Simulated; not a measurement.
C$_{2}$HCl$_{2}$Ga: single-point calculation

C$_{2}$HCl$_{2}$Ga (GaCl2(CCH)), computed with RHF/def2-TZVP.

The geometry comes from this level: r2SCAN-D4/def2-SVP.

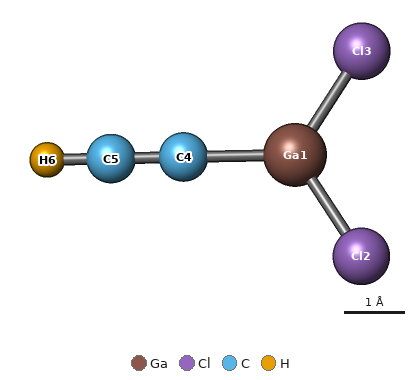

*The input geometry (ball-and-stick view, seen at a tilt; atoms are numbered from 1 in the order of the input). Sticks mark near contacts.*

**The input**
```yaml
crystal:
  periodic: [false, false, false]
  atoms:
    - {symbol: Ga, position_ang: [0.575960, 0.999379, 0.003942]}
    - {symbol: Cl, position_ang: [2.703315, 1.062961, 0.041410]}
    - {symbol: Cl, position_ang: [-0.426612, 2.876732, -0.028890]}
    - {symbol: C, position_ang: [-0.366347, -0.629084, -0.000331]}
    - {symbol: C, position_ang: [-0.974397, -1.688495, -0.005967]}
    - {symbol: H, position_ang: [-1.511920, -2.621484, -0.010175]}
basis:
  gaussian: {orbitals: def2-TZVP, initial_orbitals: start.molden}
hamiltonian: {xc: hf}
scf: {omitted_lower_state_checks: [starts]}
output: {orbitals: {seedname: orbitals}}
```

Machine: 2 CPU threads, shared host.

Command:
```bash
dft run in.yaml --threads 2 --pin off --events-out ev --progress --plain --max-ram 20480MiB --backend cpu
```

**What the program printed**
```
Functional definition: HF
  name "HF"
  cite "Fock, Z. Phys. 61, 126 (1930) doi:10.1007/BF01340294"
  parent pbe
  exchange = exact_x
  correlation = 0
these checks for a lower state are left out or cut short: starts
1636 factors; their error is unknown
mean field evaluation 1: about -79419.4881 eV, gradient 4.1e1 eV
mean field evaluation 2: about -79420.4656 eV, gradient 1.3e0 eV
mean field evaluation 4: about -79421.6080 eV, gradient 7.5e-1 eV
mean field -79421.60852980 eV, -2918.6902795704 hartree, gradient 2.6e-5 eV, S^2 0.000000; 0 other end points of the search recorded, 0 dependent functions left out
reference -79421.60852980 eV, -2918.6902795704 hartree; 39, 39 occupied and 151, 151 virtual orbitals, 1636 factors
Total energy: -79421.60852980 eV, -2918.6902795704 hartree
Checks for a lower state left out: starts
```

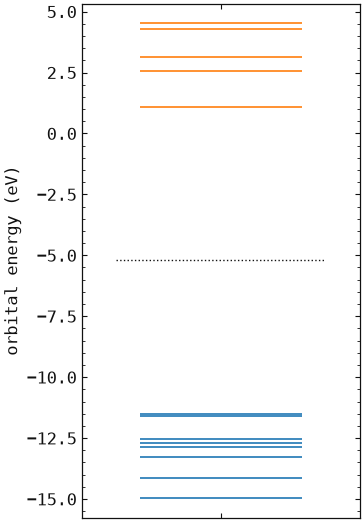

*Orbital energies near the frontier; the dotted line parts filled from empty levels, and levels within 0.02 eV of each other stand side by side.*

Highest filled −11.50 eV, lowest empty 1.09 eV, 12.59 eV apart.

**Results in brief**

| quantity | value |
| --- | --- |
| outcome | converged |
| total energy | −79421.6085 eV |
| SCF solution under orbital rotations | stable |
| HOMO | −11.50 eV |
| LUMO | 1.09 eV |
| wall time | 2.6 s (CPU time 4.8 s) |
| peak memory | 0.61 GiB |
